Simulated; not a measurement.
Geometry relaxation, with input and output: SiH4O

System: SiH4O.
Method: RKS PBE0-D4/def2-TZVP.

Figures and captions count atoms from 1; the log counts them from 0 in places.

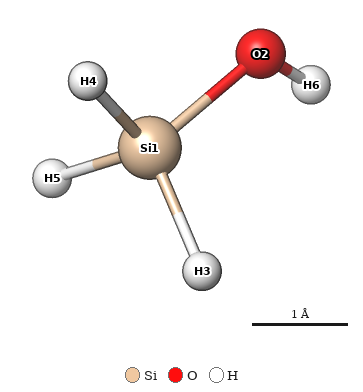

Figure 1. The structure as given in the input (ball-and-stick view, seen at an oblique angle; atoms are numbered from 1 in the order of the input). Bond lengths as drawn: H–O 0.97 Å, H–Si 1.48 to 1.49 Å and O–Si 1.64 Å.

Input
```yaml
crystal:
  periodic: [false, false, false]
  atoms:
    - {symbol: Si, position_ang: [-0.083919, 0.055819, 1.545488]}
    - {symbol: O, position_ang: [0.695652, 0.892626, 0.376947]}
    - {symbol: H, position_ang: [0.278478, -1.392277, 1.541734]}
    - {symbol: H, position_ang: [0.309581, 0.649273, 2.846035]}
    - {symbol: H, position_ang: [-1.567805, 0.134483, 1.404380]}
    - {symbol: H, position_ang: [0.543929, 0.614844, -0.540560]}
basis:
  gaussian: {orbitals: def2-TZVP}
hamiltonian: {xc: pbe0, dispersion: d4}
relax: {f_tol: 0.005, max_steps: 200}
```

Run on 4 threads of Arm Neoverse V1, 23 GiB of memory available, shared host.

Launch command:
```bash
dft run in.yaml --threads 4 --pin off --events-out ev --progress --plain --max-ram 9574MiB
```

Log
```
Functional definition: PBE0
  name "PBE0"
  cite "Adamo & Barone, J. Chem. Phys. 110, 6158 (1999) doi:10.1063/1.478522"
  cite "Perdew, Burke & Ernzerhof, Phys. Rev. Lett. 77, 3865 (1996) doi:10.1103/PhysRevLett.77.3865"
  parent pbe
  parameter a = 0.25
  parameter kappa = 0.804
  parameter beta = 0.06672455060314922
  exchange = (1 - a)*pbe_x(kappa = kappa, mu = beta*pi^2/3) + a*exact_x
  correlation = pbe_c(beta = beta)
595 factors; their error is unknown
mean field evaluation 1: about -9982.2565 eV, gradient 5.0e1 eV
mean field evaluation 2: about -9974.7936 eV, gradient 8.1e1 eV
mean field evaluation 4: about -9986.1830 eV, gradient 1.1e0 eV
mean field evaluation 8: about -9986.2238 eV, gradient 1.7e-1 eV
mean field -9986.22379597 eV, -366.9869555964 hartree, gradient 4.0e-5 eV, S^2 0.000000; 0 other end points of the search recorded, 0 dependent functions left out
the calculation of the forces begins
reference -9986.22382130 eV, -366.9869565271 hartree; 13, 13 occupied and 79, 79 virtual orbitals, 595 factors
relax step   1: F+E_penalty+E_count = -9986.27687080 eV  Δ(F+E_penalty+E_count) = +0.000e0 eV  max|allowed force component| = 8.863e-1 eV/Å  Δτ_max = 0.0000 Å  (22 SCF iters, accepted)
these checks for a lower state are left out or cut short: starts, cluster_reference, orbital_swaps, neighbouring_geometries, increment
595 factors; their error is unknown
mean field evaluation 16: about -9986.1925 eV, gradient 8.5e-1 eV
mean field -9986.23169831 eV, -366.9872460020 hartree, gradient 8.3e-6 eV, S^2 0.000000; 0 other end points of the search recorded, 0 dependent functions left out
the calculation of the forces begins
reference -9986.23172363 eV, -366.9872469326 hartree; 13, 13 occupied and 79, 79 virtual orbitals, 595 factors
relax step   2: F+E_penalty+E_count = -9986.28474084 eV  Δ(F+E_penalty+E_count) = -7.870e-3 eV  max|allowed force component| = 3.315e-1 eV/Å  Δτ_max = 0.0119 Å  (28 SCF iters, accepted)
these checks for a lower state are left out or cut short: starts, cluster_reference, orbital_swaps, neighbouring_geometries, increment
595 factors; their error is unknown
mean field -9986.23322263 eV, -366.9873020196 hartree, gradient 8.4e-6 eV, S^2 0.000000; 0 other end points of the search recorded, 0 dependent functions left out
the calculation of the forces begins
reference -9986.23324800 eV, -366.9873029519 hartree; 13, 13 occupied and 79, 79 virtual orbitals, 595 factors
relax step   3: F+E_penalty+E_count = -9986.28622194 eV  Δ(F+E_penalty+E_count) = -1.481e-3 eV  max|allowed force component| = 2.969e-2 eV/Å  Δτ_max = 0.0057 Å  (28 SCF iters, accepted)
these checks for a lower state are left out or cut short: starts, cluster_reference, orbital_swaps, neighbouring_geometries, increment
595 factors; their error is unknown
mean field evaluation 32: about -9986.2333 eV, gradient 2.1e-5 eV
mean field -9986.23325803 eV, -366.9873033207 hartree, gradient 1.5e-5 eV, S^2 0.000000; 0 other end points of the search recorded, 0 dependent functions left out
the calculation of the forces begins
reference -9986.23328341 eV, -366.9873042532 hartree; 13, 13 occupied and 79, 79 virtual orbitals, 595 factors
relax step   4: F+E_penalty+E_count = -9986.28625588 eV  Δ(F+E_penalty+E_count) = -3.394e-5 eV  max|allowed force component| = 1.350e-2 eV/Å  Δτ_max = 0.0014 Å  (20 SCF iters, accepted)
these checks for a lower state are left out or cut short: starts, cluster_reference, orbital_swaps, neighbouring_geometries, increment
595 factors; their error is unknown
mean field -9986.23328747 eV, -366.9873044026 hartree, gradient 8.4e-6 eV, S^2 0.000000; 0 other end points of the search recorded, 0 dependent functions left out
the calculation of the forces begins
reference -9986.23331285 eV, -366.9873053350 hartree; 13, 13 occupied and 79, 79 virtual orbitals, 595 factors
relax step   5: F+E_penalty+E_count = -9986.28628655 eV  Δ(F+E_penalty+E_count) = -3.067e-5 eV  max|allowed force component| = 1.761e-3 eV/Å  Δτ_max = 0.0037 Å  (29 SCF iters, accepted)
```

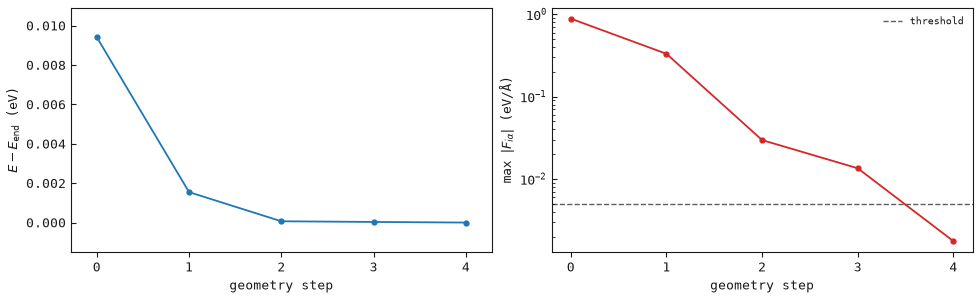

Figure 2. Progress of the relaxation, step by step (the first geometry is step 0 here and step 1 in the log).

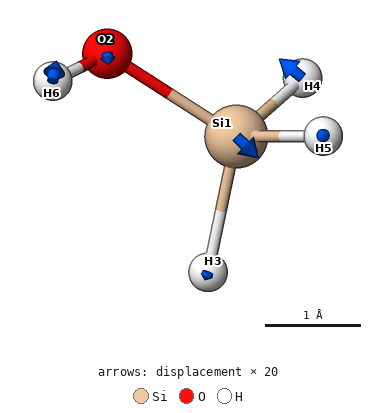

Figure 3. The starting structure with the displacements as blue arrows, magnified 20 times (ball-and-stick view, seen at a tilt). The two geometries are laid on each other by the best rigid fit. Over 4 geometry steps the energy falls by 0.009 eV. The largest force component goes from 0.89 to 0.0018 eV/Å. The largest moves after the best rigid fit, 0.017 Å, are those of Si1 and H4. By element the largest moves are Si 0.017 Å, H 0.016 Å, O 0.006 Å. Distances before and after: O2–H6 0.971 → 0.958 Å, Si1–O2 1.635 → 1.648 Å. (Atoms are counted from 1 in the order of the input.)

```
595 factors; their error is unknown
mean field -9986.23328747 eV, -366.9873044026 hartree, gradient 4.4e-5 eV, S^2 0.000000; 1 other end points of the search recorded, 0 dependent functions left out
the calculation of the forces begins
reference -9986.23331285 eV, -366.9873053350 hartree; 13, 13 occupied and 79, 79 virtual orbitals, 595 factors
Total energy: -9986.28631192 eV, -366.9892530152 hartree
Atom 0 at    -0.093086     0.044593     1.553864 Å, force    -0.001263    -0.001745    -0.001168 eV/Å
Atom 1 at     0.693296     0.886757     0.375918 Å, force     0.001598     0.001761     0.000774 eV/Å
Atom 2 at     0.280170    -1.396795     1.541074 Å, force    -0.000241     0.000277     0.000336 eV/Å
Atom 3 at     0.318213     0.659260     2.836323 Å, force     0.000412     0.000555     0.000109 eV/Å
Atom 4 at    -1.571385     0.135387     1.400718 Å, force     0.000340    -0.000148     0.000180 eV/Å
Atom 5 at     0.548708     0.625565    -0.533873 Å, force    -0.000847    -0.000699    -0.000231 eV/Å
Dipole moment:    -0.105542    -0.148329    -0.215716 e Å
```

Trajectory as extended XYZ (Å, eV, eV/Å), 5 frames, from step=1 to step=5
```
6
Properties=species:S:1:pos:R:3:forces:R:3 step=1 energy=-9986.27687
Si   -0.0839    0.0558    1.5455   -0.3026  -0.3294   0.4223
O     0.6957    0.8926    0.3769    0.0627  -0.0134  -0.8863
H     0.2785   -1.3923    1.5417    0.0224   0.0608  -0.0390
H     0.3096    0.6493    2.8460    0.0352   0.0368  -0.0656
H    -1.5678    0.1345    1.4044    0.0576   0.0307  -0.0371
H     0.5439    0.6148   -0.5406    0.1246   0.2145   0.6056
6
Properties=species:S:1:pos:R:3:forces:R:3 step=2 energy=-9986.28474
Si   -0.0899    0.0488    1.5505   -0.1385  -0.1478   0.2232
O     0.6926    0.8887    0.3790    0.0718   0.0538  -0.3315
H     0.2830   -1.3943    1.5370   -0.0054   0.0217  -0.0047
H     0.3161    0.6565    2.8392    0.0038   0.0030  -0.0208
H    -1.5700    0.1382    1.3988    0.0224  -0.0015  -0.0032
H     0.5442    0.6168   -0.5305    0.0459   0.0708   0.1370
6
Properties=species:S:1:pos:R:3:forces:R:3 step=3 energy=-9986.28622
Si   -0.0923    0.0461    1.5536   -0.0045  -0.0050   0.0055
O     0.6937    0.8891    0.3755   -0.0067  -0.0062   0.0289
H     0.2801   -1.3956    1.5388    0.0041   0.0020   0.0008
H     0.3177    0.6585    2.8378    0.0018   0.0018  -0.0055
H    -1.5707    0.1353    1.4002    0.0012   0.0044   0.0001
H     0.5474    0.6213   -0.5318    0.0040   0.0030  -0.0297
6
Properties=species:S:1:pos:R:3:forces:R:3 step=4 energy=-9986.28626
Si   -0.0931    0.0450    1.5536    0.0072   0.0086   0.0010
O     0.6935    0.8886    0.3761   -0.0108  -0.0135   0.0048
H     0.2812   -1.3961    1.5395   -0.0024  -0.0005  -0.0003
H     0.3179    0.6586    2.8367    0.0002   0.0005   0.0010
H    -1.5713    0.1363    1.4004    0.0001  -0.0025  -0.0005
H     0.5478    0.6224   -0.5322    0.0058   0.0074  -0.0060
6
Properties=species:S:1:pos:R:3:forces:R:3 step=5 energy=-9986.28629
Si   -0.0931    0.0446    1.5539   -0.0013  -0.0017  -0.0012
O     0.6933    0.8868    0.3759    0.0016   0.0018   0.0008
H     0.2802   -1.3968    1.5411   -0.0002   0.0003   0.0003
H     0.3182    0.6593    2.8363    0.0004   0.0006   0.0001
H    -1.5714    0.1354    1.4007    0.0003  -0.0001   0.0002
H     0.5487    0.6256   -0.5339   -0.0008  -0.0007  -0.0002
```

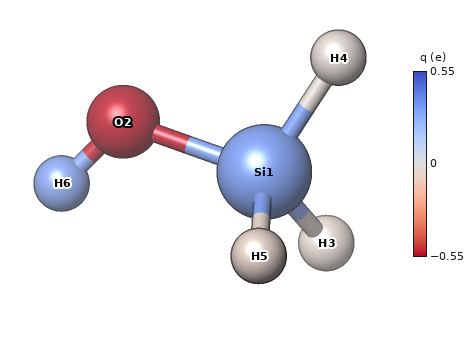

Figure 4. Mulliken charges, as the colour of each atom (ball-and-stick view, seen at a tilt; atoms are numbered from 1 in the order of the input; Mulliken charges depend strongly on the basis). By element: Si +0.33, O −0.53 and H −0.05 to +0.32 e.

Summary

| quantity | value |
| --- | --- |
| outcome | converged |
| total energy | −9986.2863 eV |
| mean-field energy | −9986.2333 eV |
| dispersion energy | −0.0530 eV |
| SCF solution under orbital rotations | stable |
| largest force (length of the vector) at the end | 0.003 eV/Å |
| dipole moment | 1.36 D |
| wall time | 3 s (CPU time 10 s) |
| peak memory | 0.45 GiB |
